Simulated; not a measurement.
# Real and imaginary parts of ε for AgCl

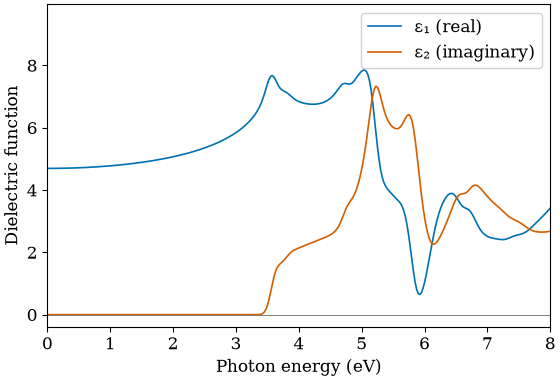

AgCl, cubic, space group Fm3̄m (No. 225), with a = 5.545 Å. The program computed the response with r²SCAN, for independent particles, on a mesh of 10 × 10 × 10 k-points with the bands interpolated in between, with Gaussian lines of 0.17 eV full width.

The curve of ε₁ starts from ε∞ = 4.69, which gives a refractive index of 2.17 for light well below the gap. ε₂ is largest at 5.2 eV, where it reaches 7.33, with further clear peaks at 5.7 and 6.8 eV. Nowhere in the plot does ε₁ fall below zero. The smallest vertical gap is 3.57 eV.

The attraction between electron and hole is left out; it would move strength to lower energies. Local fields are left out too. The smallest gap of all, 1.48 eV, is indirect; the weak absorption that sets in there needs phonons and is missing here. r²SCAN as a rule gives too small gaps, so direct absorption probably starts at a higher energy in the real crystal.

The run (SCF, optical response and bands, r2SCAN, AgCl, 2 atoms, k-mesh 7×7×7, cutoff 500 eV, dense mesh 10×10×10) took 21 s on 4 threads of Arm Neoverse N1, shared host.
